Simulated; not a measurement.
# B_Si in SiC (F-43m), charge +1

Wanted: the geometry of B_Si at charge +1 in SiC (F-43m), and the states that it brings. We take a cell of 54 host atoms with 1 Si taken out and 1 B put in.

Calculated with an electronic-structure code; plane-wave PAW DFT, r2SCAN; relaxation and single points of a defect supercell at fixed charge in a uniform background.

## 1. Set-up

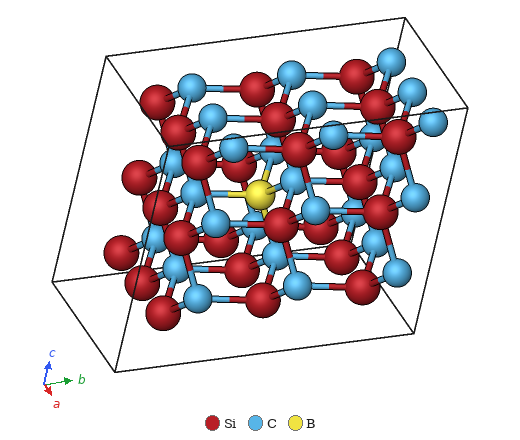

The cell as given, slightly off an axis (silicon red, carbon blue, boron yellow).

The cell holds 54 atoms: 26 Si, 27 C and 1 B. Cell: a = 9.242 Å, b = 9.242 Å, c = 9.242 Å, α = 60.0°, β = 60.0°, γ = 60.0°. It derives from SiC (space group F-43m). Nearest the centre at fractional (0.333, 0.667, 0.667): B35 at 0.00 Å, C30 at 1.89 Å, C34 at 1.89 Å, C36 at 1.89 Å, C18 at 1.89 Å, Si25 at 3.08 Å, Si23 at 3.08 Å, Si13 at 3.08 Å. The cell carries charge +1.

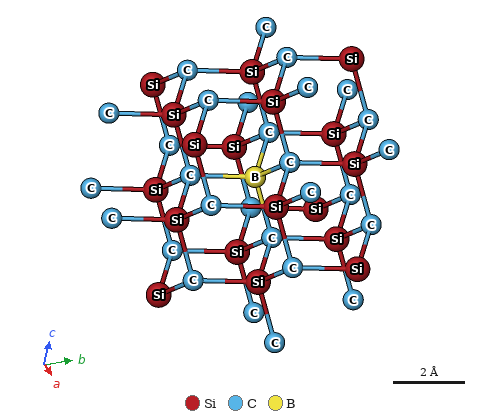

The atoms within 5 Å of the centre.

As a file:

```xyz
54
Lattice="0.0000 6.5349 6.5349 6.5349 0.0000 6.5349 6.5349 6.5349 0.0000" Properties=species:S:1:pos:R:3 pbc="T T T"
Si    0.0000    0.0000    0.0000
C     1.0891    1.0891    1.0891
Si    2.1783    2.1783    0.0000
C     3.2674    3.2674    1.0891
Si    4.3566    4.3566    0.0000
C     5.4457    5.4457    1.0891
Si    2.1783    0.0000    2.1783
C     3.2674    1.0891    3.2674
Si    4.3566    2.1783    2.1783
C     5.4457    3.2674    3.2674
Si    6.5349    4.3566    2.1783
C     7.6240    5.4457    3.2674
Si    4.3566    0.0000    4.3566
C     5.4457    1.0891    5.4457
Si    6.5349    2.1783    4.3566
C     7.6240    3.2674    5.4457
Si    8.7132    4.3566    4.3566
C     9.8023    5.4457    5.4457
Si    0.0000    2.1783    2.1783
C     1.0891    3.2674    3.2674
Si    2.1783    4.3566    2.1783
C     3.2674    5.4457    3.2674
Si    4.3566    6.5349    2.1783
C     5.4457    7.6240    3.2674
Si    2.1783    2.1783    4.3566
C     3.2674    3.2674    5.4457
Si    4.3566    4.3566    4.3566
C     5.4457    5.4457    5.4457
Si    6.5349    6.5349    4.3566
C     7.6240    7.6240    5.4457
Si    4.3566    2.1783    6.5349
C     5.4457    3.2674    7.6240
Si    6.5349    4.3566    6.5349
C     7.6240    5.4457    7.6240
B     8.7132    6.5349    6.5349
C     9.8023    7.6240    7.6240
Si    0.0000    4.3566    4.3566
C     1.0891    5.4457    5.4457
Si    2.1783    6.5349    4.3566
C     3.2674    7.6240    5.4457
Si    4.3566    8.7132    4.3566
C     5.4457    9.8023    5.4457
Si    2.1783    4.3566    6.5349
C     3.2674    5.4457    7.6240
Si    4.3566    6.5349    6.5349
C     5.4457    7.6240    7.6240
Si    6.5349    8.7132    6.5349
C     7.6240    9.8023    7.6240
Si    4.3566    4.3566    8.7132
C     5.4457    5.4457    9.8023
Si    6.5349    6.5349    8.7132
C     7.6240    7.6240    9.8023
Si    8.7132    8.7132    8.7132
C     9.8023    9.8023    9.8023
```

Screening for the image-charge correction: ε∞ = 7.06, ε0 = 10.43, computed on the host (DFPT, PBEsol, on the r2SCAN cell), and a cell off the functional's own equilibrium shifts the ionic part.

The cell's shortest repeat is 9.2 Å.

## 2. Relaxation, r2SCAN

Random displacements of about 0.05 Å break the site symmetry at the start, so that the relaxation can reach a distorted minimum if there is one. Forces are taken on a 2×2×2 shifted mesh. The cell holds 1 electron fewer than the neutral one, with a uniform background that keeps it neutral on the whole.

Contents of qp1.relax/input.yaml:

```yaml
crystal:
  lattice:
    - [0.0, 2.17829624, 2.17829624]
    - [2.17829624, 0.0, 2.17829624]
    - [2.17829624, 2.17829624, 0.0]
  atoms:
    - { symbol: Si, position: [0.0, 0.0, 0.0] }
    - { symbol: C, position: [0.25, 0.25, 0.25] }
  supercell: [3, 3, 3]
  defects: [{ substitution: { at: 34, symbol: B } }]
total_charge: 1
basis:
  ecutwfc: 500
  xc_grid: 2
hamiltonian:
  xc: r2scan
  pseudopotentials: { kind: paw, paw: { folder: soft_1 } }
kpoints:
  mp_grid: { grid: [2, 2, 2], shift: [0.5, 0.5, 0.5] }
scf:
  occupations: { method: fixed }
  max_iter: 60
output:
  forces: true
  charged_corrections: { epsilon: 7.06, static_epsilon: 10.43 }
relax:
  f_tol: 0.02
  max_steps: 80
  random_displacement: { amplitude: 0.05, seed: 4577 }
checkpoint:
  write: "../qp1.relax.run"
  compress: false
  write_wavefunctions: true
  write_every: 100000
```

Run with:

```sh
> dft run input.yaml --threads 4 --pin off --max-ram 7536MiB --backend cpu --events-out ev --progress --plain --runs-dir out
```

Numbers of over 12 decimals in the logs are rounded to 6 here.

What it wrote:

```text
[... repeated set-up lines and file paths are left out, and long positions are rounded to six places ...]
Engine: dft, aarch64-unknown-linux-gnu
Pseudopotentials: kind: paw
Pseudopotential: Si, paw, valence charge 4, recommended cutoff 500 eV (meta_gga), soft_1/Si.paw
Pseudopotential: C, paw, valence charge 4, recommended cutoff 500 eV (meta_gga), soft_1/C.paw
Pseudopotential: B, paw, valence charge 3, recommended cutoff 500 eV (meta_gga), soft_1/B.paw
Functional definition: r2SCAN
  parameter k0 = 0.174
  parameter k1 = 0.065
  parameter a1 = 4.9479
  exchange = r2scan_x(k0 = k0, k1 = k1, a1 = a1)
  correlation = r2scan_c
Crystal: 54 atoms, lattice volume = 558.142 Å³
Basis set: ecut = 500 eV, 14163 PW (Γ), exchange–correlation on 144×144×144 points (8 copies of the dense FFT grid, shifted against one another)
Bands: 161, of which v1, the nominal top of the filled ones, is band 107 counted from 1 (106 counted from 0)
Symmetry: 1 space group operations
k-points: 4 of 8 (time reversal used)
Non-local potential: Si, projectors of the file, l = 0: 2, l = 1: 2, l = 2: 1
Non-local potential: C, projectors of the file, l = 0: 2, l = 1: 2, l = 2: 1
Non-local potential: B, projectors of the file, l = 0: 2, l = 1: 2, l = 2: 1
PAW form: soft (Blöchl's): semilocal exchange-correlation on the pseudo side does not see the compensation charge
PAW frozen core: Si, regenerated for the run's functional (the file was generated under x = pbe(κ = 0.804, μ = 0.219515), c = pbe(β = 0.066725))
PAW frozen core: C, regenerated for the run's functional (the file was generated under x = pbe(κ = 0.804, μ = 0.219515), c = pbe(β = 0.066725))
PAW frozen core: B, regenerated for the run's functional (the file was generated under x = pbe(κ = 0.804, μ = 0.219515), c = pbe(β = 0.066725))
PAW one-centre angular grid: Si, 302 points (default); XC on 160 Gauss nodes
PAW one-centre angular grid: C, 302 points (default); XC on 219 of its mesh's 2255 points in the sphere
PAW one-centre angular grid: B, 302 points (default); XC on 223 of its mesh's 2233 points in the sphere
Initial density: superposition of atomic densities (chi_scale 0.1, normalization cell, long waves kept (reshape's long-wave potential 0.04 eV rms))
Initial wavefunctions: pseudopotential atomic-orbital guess
Functional: x = r2scan, c = r2scan; τ floored in thin density (d = 2e-4 eV/Å³)
SCF iter   1: F=—  HF=-23616.195654 eV  |F-HF|=—  |Δ(HF+E_count)|=         —  Δρ=1.32e-1  dr2=1.19e2  dr2_τ=1.33e1  ethr=3.10e-3  ⟨swp⟩=5.0  Hψ=2249  notcnv=0  defer=206
preconditioner: auto → Resta (q_TF=auto, 2.325 Å⁻¹)  ε∞=3.9  [insulator: Δε(μ)=0.084 eV  Ē_g=13.540 eV  n_scr=112 (ndim 8)  ℏωp=23.0 eV  f_vac=0.000  ε∞_Penn≈3.9]
SCF iter   2: F=—  HF=-23586.662460 eV  |F-HF|=—  |Δ(HF+E_count)|=    2.95e1  Δρ=4.88e-2  dr2=1.29e1  dr2_τ=1.41e0  ethr=3.10e-3  ⟨swp⟩=3.2  Hψ=1391  notcnv=0  defer=206
SCF iter   3: F=—  HF=-23587.375699 eV  |F-HF|=—  |Δ(HF+E_count)|=   7.13e-1  Δρ=2.05e-2  dr2=2.18e0  dr2_τ=1.22e-1  ethr=3.10e-3  ⟨swp⟩=3.0  Hψ=863  notcnv=0  defer=207
SCF iter   4: F=—  HF=-23587.622006 eV  |F-HF|=—  |Δ(HF+E_count)|=   2.46e-1  Δρ=9.33e-3  dr2=9.08e-1  dr2_τ=6.36e-2  ethr=1.02e-3  ⟨swp⟩=3.8  Hψ=1001  notcnv=0  defer=207
SCF iter   5: F=—  HF=-23587.534540 eV  |F-HF|=—  |Δ(HF+E_count)|=   8.75e-2  Δρ=1.55e-3  dr2=1.52e-2  dr2_τ=6.98e-4  ethr=4.24e-4  ⟨swp⟩=3.0  Hψ=789  notcnv=0  defer=208
SCF iter   6: F=—  HF=-23587.535551 eV  |F-HF|=—  |Δ(HF+E_count)|=   1.01e-3  Δρ=5.57e-4  dr2=2.28e-3  dr2_τ=1.79e-4  ethr=7.09e-6  ⟨swp⟩=3.0  Hψ=867  notcnv=0  defer=208
SCF iter   7: F=—  HF=-23587.535519 eV  |F-HF|=—  |Δ(HF+E_count)|=   3.21e-5  Δρ=2.12e-4  dr2=5.19e-4  dr2_τ=2.96e-5  ethr=1.07e-6  ⟨swp⟩=2.5  Hψ=1003  notcnv=0  defer=208
SCF iter   8: F=—  HF=-23587.535473 eV  |F-HF|=—  |Δ(HF+E_count)|=   4.62e-5  Δρ=6.40e-5  dr2=3.38e-5  dr2_τ=1.92e-6  ethr=2.43e-7  ⟨swp⟩=2.0  Hψ=743  notcnv=0  defer=208
SCF iter   9: F=-23587.535472 eV  HF=-23587.535473 eV  |F-HF|=1.23e-6  |Δ(HF+E_count)|=   5.87e-8  Δρ=1.99e-5  dr2=2.84e-6  dr2_τ=2.39e-7  ethr=4.67e-9  ⟨swp⟩=5.0  Hψ=2006  notcnv=0
SCF 1 converged in 9 iterations: F = -23587.535472 eV  dr2 = 2.84e-6
  greatest PAW one-centre occupation: 0.665 electrons in one spin orbital (limit 2), on the C atom at site 49 (counted from 0), in its partial waves of l = 0
relax step   1: F+E_penalty+E_count = -23587.53547174 eV  Δ(F+E_penalty+E_count) = +0.000e0 eV  max|allowed force component| = 2.324e0 eV/Å  Δτ_max = 0.0000 Å  (9 SCF iters, dr2 threshold 1.00e-5 eV, accepted)
[... the SCF cycles and remarks between the steps are left out from here to the last step ...]
relax step   2: F+E_penalty+E_count = -23589.19089803 eV  Δ(F+E_penalty+E_count) = -1.655e0 eV  max|allowed force component| = 1.279e0 eV/Å  Δτ_max = 0.1291 Å  (6 SCF iters, dr2 threshold 1.00e-4 eV, accepted)
relax step   3: F+E_penalty+E_count = -23589.55651810 eV  Δ(F+E_penalty+E_count) = -3.656e-1 eV  max|allowed force component| = 1.138e0 eV/Å  Δτ_max = 0.1833 Å  (6 SCF iters, dr2 threshold 1.00e-4 eV, accepted)
relax step   4: F+E_penalty+E_count = -23589.68012872 eV  Δ(F+E_penalty+E_count) = -1.236e-1 eV  max|allowed force component| = 1.794e-1 eV/Å  Δτ_max = 0.1196 Å  (5 SCF iters, dr2 threshold 1.00e-4 eV, accepted)
relax step   5: F+E_penalty+E_count = -23589.68887476 eV  Δ(F+E_penalty+E_count) = -8.746e-3 eV  max|allowed force component| = 8.669e-2 eV/Å  Δτ_max = 0.0177 Å  (5 SCF iters, dr2 threshold 2.01e-6 eV, accepted)
relax step   6: F+E_penalty+E_count = -23589.69080109 eV  Δ(F+E_penalty+E_count) = -1.926e-3 eV  max|allowed force component| = 2.318e-2 eV/Å  Δτ_max = 0.0077 Å  (5 SCF iters, dr2 threshold 4.70e-7 eV, accepted)
SCF iter   1: F=—  HF=-23589.691405 eV  |F-HF|=—  |Δ(HF+E_count)|=         —  Δρ=3.05e-4  dr2=6.25e-4  dr2_τ=2.11e-4  ethr=3.03e-6  ⟨swp⟩=4.0  Hψ=1209  notcnv=0  defer=208
SCF iter   2: F=—  HF=-23589.691349 eV  |F-HF|=—  |Δ(HF+E_count)|=   5.61e-5  Δρ=1.39e-4  dr2=9.53e-5  dr2_τ=6.28e-6  ethr=2.92e-7  ⟨swp⟩=2.2  Hψ=904  notcnv=0  defer=208
SCF iter   3: F=—  HF=-23589.691105 eV  |F-HF|=—  |Δ(HF+E_count)|=   2.43e-4  Δρ=5.46e-5  dr2=1.68e-5  dr2_τ=1.31e-6  ethr=4.45e-8  ⟨swp⟩=2.0  Hψ=789  notcnv=0  defer=192
SCF iter   4: F=—  HF=-23589.691103 eV  |F-HF|=—  |Δ(HF+E_count)|=   2.06e-6  Δρ=1.01e-5  dr2=3.95e-7  dr2_τ=3.60e-8  ethr=7.84e-9  ⟨swp⟩=2.0  Hψ=803  notcnv=0  defer=192
SCF iter   5: F=-23589.691103 eV  HF=-23589.691103 eV  |F-HF|=1.06e-8  |Δ(HF+E_count)|=   1.31e-7  Δρ=3.71e-6  dr2=7.19e-8  dr2_τ=6.46e-9  ethr=4.67e-11  ⟨swp⟩=5.0  Hψ=2058  notcnv=0
SCF 7 converged in 5 iterations: F = -23589.691103 eV  dr2 = 7.19e-8
relax step   7: F+E_penalty+E_count = -23589.69110312 eV  Δ(F+E_penalty+E_count) = -3.020e-4 eV  max|allowed force component| = 1.506e-2 eV/Å  Δτ_max = 0.0053 Å  (5 SCF iters, accepted)
NSCF: frozen V_eff on 4 k-points
the band table was solved once a step of the walk had ended and its energy, with any forces and stress, was formed, with the checks that follow a solve (3869 applications of the Hamiltonian). They found nothing against the state; [...]
iter 1 solved again at ethr=3.36e-11 eV; its pass at ethr=3.10e-3 eV (dr2=7.19e-8 eV) is discarded
SCF iter   1: F=—  HF=-23589.691103 eV  |F-HF|=—  |Δ(HF+E_count)|=         —  Δρ=3.71e-6  dr2=7.19e-8  dr2_τ=6.46e-9  ethr=3.36e-11  ⟨swp⟩=1.0  Hψ=1800  notcnv=0
SCF iter   2: F=-23589.691103 eV  HF=-23589.691103 eV  |F-HF|=8.32e-9  |Δ(HF+E_count)|=   7.26e-9  Δρ=2.03e-6  dr2=1.50e-8  dr2_τ=8.65e-10  ethr=3.36e-11  ⟨swp⟩=4.0  Hψ=1619  notcnv=0
SCF 8 converged in 2 iterations: F = -23589.691103 eV  dr2 = 1.50e-8
NSCF: frozen V_eff on 4 k-points
the band table was solved once a step of the walk had ended and its energy, with any forces and stress, was formed, with the checks that follow a solve (2437 applications of the Hamiltonian). They found nothing against the state; [...]
SCF converged after 2 iterations
Free energy (F): -23589.691103 eV
Harris-Foulkes:  -23589.691103 eV  (|F-HF|=8.32e-9)
Internal energy: -23589.691103 eV  (E = F + TS)
E sigma→0 (E₀):  -23589.691103 eV
Fermi energy:    9.190693 eV
--- Per-component energies (eV) ---
  E_band       = 643.245034
  E_kinetic    = 3569.808772
  E_local      = -2566.339294  (includes V_loc(G=0)·N_el)
  E_nonlocal   = 1171.338394
  E_hartree    = 856.905070
  E_xc         = -2696.303056
  E_vxc        = -3141.234171  (∫ρ·V_xc dr)
  E_paw        = -16296.092107  (= ΣΔE_a)
  E_vpaw       = -250.845382  (= ΣTr[D̂ρ^β])
  E_aug_tail   = 0.000383  (compensation charges beyond the density's cutoff)
  E_vtau       = 146.706132  (kinetic-family band-sum trace: ∫τ·v_τ [+ j·A + Jᵃ·Aᵃ] dr)
  E_ewald      = -7626.334667
  E_core_change = -2.674598  (= ΣΔE_core)
  E_smearing   = -0.000000  (= −TS)
  E_closure    = 0.000000  (closes the sum)
  E_deformation_potential = 17.871328  (in the stress; not in F)
  Σ components = -23589.691103   (vs F -23589.691103, Δ=0.00e0)
--- Forces (eV/Å), atoms counted from 1 ---
  atom   1  Si     0.00234939     0.00504458     0.00155573
  atom   2  C     -0.00288570    -0.00395449     0.00111768
  [... 2 atoms left out ...]
  atom   5  Si     0.00396587    -0.00388176     0.00812885
  [... 7 atoms left out ...]
  atom  13  Si    -0.00135224     0.00675688    -0.00185272
  [... 4 atoms left out ...]
  atom  18  C     -0.00191377     0.00539393    -0.00449919
  [... 4 atoms left out ...]
  atom  23  Si    -0.00183488    -0.00090391     0.00361280
  [... 6 atoms left out ...]
  atom  30  C      0.00249845     0.00075878    -0.00850784
  atom  31  Si    -0.00238744     0.00031074     0.00321743
  [... 2 atoms left out ...]
  atom  34  C      0.00483567    -0.00017605    -0.00543073
  atom  35  B     -0.00306031     0.00400864     0.01517873
  atom  36  C     -0.00182798    -0.00277736    -0.01152091
  [... 16 atoms left out ...]
  atom  53  Si    -0.00184648    -0.00338410    -0.00147163
  [... 1 atom left out ...]
  max |Σ_I F_I| component: 2.94e-3 eV/Å
--- Charged-cell corrections in eV (Makov–Payne, q = +1.000 e, ε = 10.430) ---
  F (periodic)     = -23589.691103  (uncorrected; the corrections below are reported, never added to it)
  E_corr1          = +0.242156  (monopole, q²α_M/2εL)
  F Makov-Payne    = -23589.448947  (F + E_corr1; no measured alignment; for a localised charge, not one spread in a band: unchecked)
  no potential alignment in this run, which stands beside a crystal: run the host's input off dft write-host-input, and read the two finished runs by dft place-levels (neither reads a slab, a wire or a sheet, whose cell leaves a vacuum)
--- Band table (eV) ---
  k-point 0: bands = ["-6.7959", "-5.7051", "-5.0321", "-5.0304", [... 153 left out ...] "17.7001", "17.7116", "17.7660", "18.1126"]
  k-point 1: bands = ["-6.4304", "-6.0590", "-5.6971", "-5.3601", [... 153 left out ...] "17.6979", "17.7848", "17.8576", "17.8881"]
  [... further k-points left out ...]
--- Relaxed structure (7 steps of the walk, 7 accepted, 0 SCFs on fresh bases) ---
  F+E_penalty+E_count = -23589.69110312 eV   max|allowed force component| = 1.506e-2 eV/Å
  atoms:
    - { symbol: Si, position: [-0.000342, -0.000313, 0.000875] }
    - { symbol: C, position: [0.082925, 0.082622, 0.083882] }
    [... 2 atoms left out ...]
    - { symbol: Si, position: [0.003173, -0.003872, 0.667907] }
    [... 7 atoms left out ...]
    - { symbol: Si, position: [0.003314, 0.666017, -0.002028] }
    [... 4 atoms left out ...]
    - { symbol: C, position: [0.098421, 0.744334, 0.744578] }
    [... 4 atoms left out ...]
    - { symbol: Si, position: [0.332906, -0.003747, 0.667968] }
    [... 6 atoms left out ...]
    - { symbol: C, position: [0.411474, 0.431291, 0.744547] }
    - { symbol: Si, position: [0.333134, 0.666045, -0.001715] }
    [... 2 atoms left out ...]
    - { symbol: C, position: [0.412279, 0.745104, 0.428590] }
    - { symbol: B, position: [0.332377, 0.665479, 0.674901] }
    - { symbol: C, position: [0.410634, 0.743509, 0.744442] }
    [... 16 atoms left out ...]
    - { symbol: Si, position: [0.663371, 0.665809, 0.667946] }
    [... 1 atom left out ...]
```

Run time: 2.7 min. Hardware: 4 threads of Arm Neoverse V1, shared host; peak memory 2.7 GiB.

Step by step:

| step | energy less that of the first step (eV) | largest force component (eV/Å) |
| --- | --- | --- |
| 1 | 0.0000 | 2.3236 |
| 2 | -1.6554 | 1.2789 |
| 3 | -2.0210 | 1.1381 |
| 4 | -2.1447 | 0.1794 |
| 5 | -2.1534 | 0.0867 |
| 6 | -2.1553 | 0.0232 |
| 7 | -2.1556 | 0.0151 |

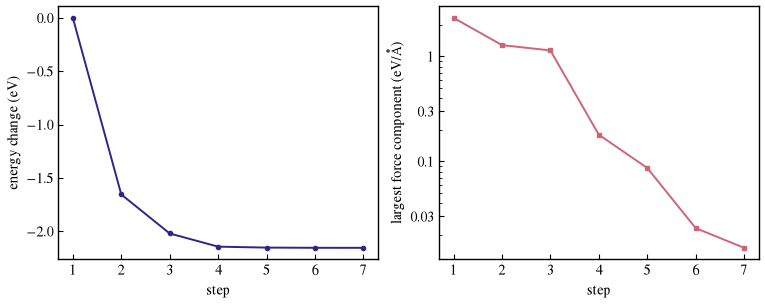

Energy and largest force along the relaxation.

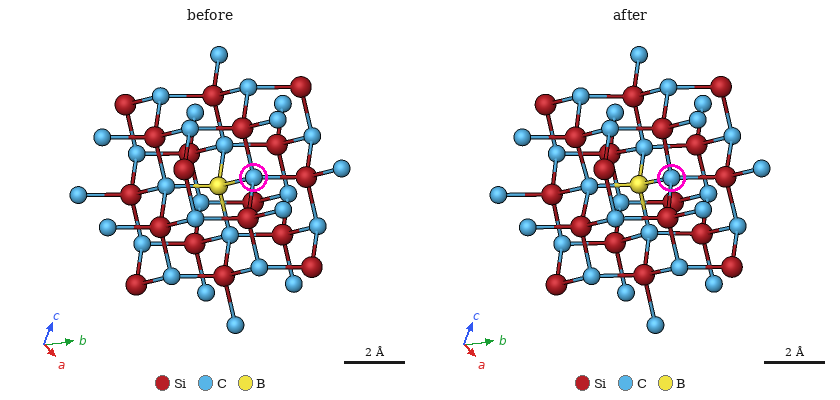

Before and after: the atoms that start within 5 Å of the centre. C36, which moves most, is ringed if it is among them.

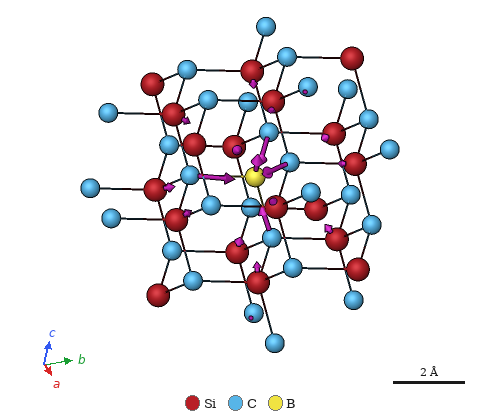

Displacements in the relaxation from the typed sites near the centre, exaggerated, the mean shift taken out; the longest in the cell stands for 0.14 Å.

The atoms that moved most (Å, from the sites as typed, ahead of the random displacement, the mean shift of all atoms taken out):

| atom | dx | dy | dz | length |
| --- | --- | --- | --- | --- |
| C36 | -0.079 | -0.079 | -0.076 | 0.135 |
| C18 | -0.073 | 0.060 | 0.068 | 0.116 |
| C30 | 0.060 | -0.073 | 0.068 | 0.116 |
| C34 | 0.046 | 0.046 | -0.055 | 0.085 |
| B35 | 0.046 | 0.044 | -0.008 | 0.064 |
| Si17 | 0.002 | 0.027 | 0.026 | 0.038 |
| Si29 | 0.027 | 0.001 | 0.026 | 0.037 |
| Si33 | 0.025 | 0.025 | -0.001 | 0.036 |

The largest force component ends at 0.0151 eV/Å, within the tolerance of 0.02 eV/Å. The energy fell by 2.16 eV, counted from the randomly displaced start.

Neighbours of B35 at the end:

| atom | distance (Å) |
| --- | --- |
| C36 | 1.705 |
| C18 | 1.767 |
| C30 | 1.769 |
| C34 | 1.859 |
| Si31 | 2.995 |
| Si13 | 3.014 |
| Si25 | 3.015 |
| Si23 | 3.028 |
| Si53 | 3.029 |
| Si5 | 3.050 |
| Si47 | 3.052 |
| Si17 | 3.069 |
| Si29 | 3.070 |
| Si21 | 3.084 |
| Si51 | 3.085 |

(Continued in part 2 of 2.)

[Logs are printed without paths, hosts, clocks, repeated set-up lines and the standing remarks that a program may print on its own settings, such as how far it seeks lower states.]

[Hosts, paths, dates, database ids (printed as entryN), source tags and the programs' standing remarks are cut or masked in the printed files.]

[A defect's name tells the site on which it was built; relaxed atoms can leave that site.]

[For some hosts the program warned that the k-mesh of the response run may be too coarse for force constants and the static dielectric constant; such warnings are not shown here.]
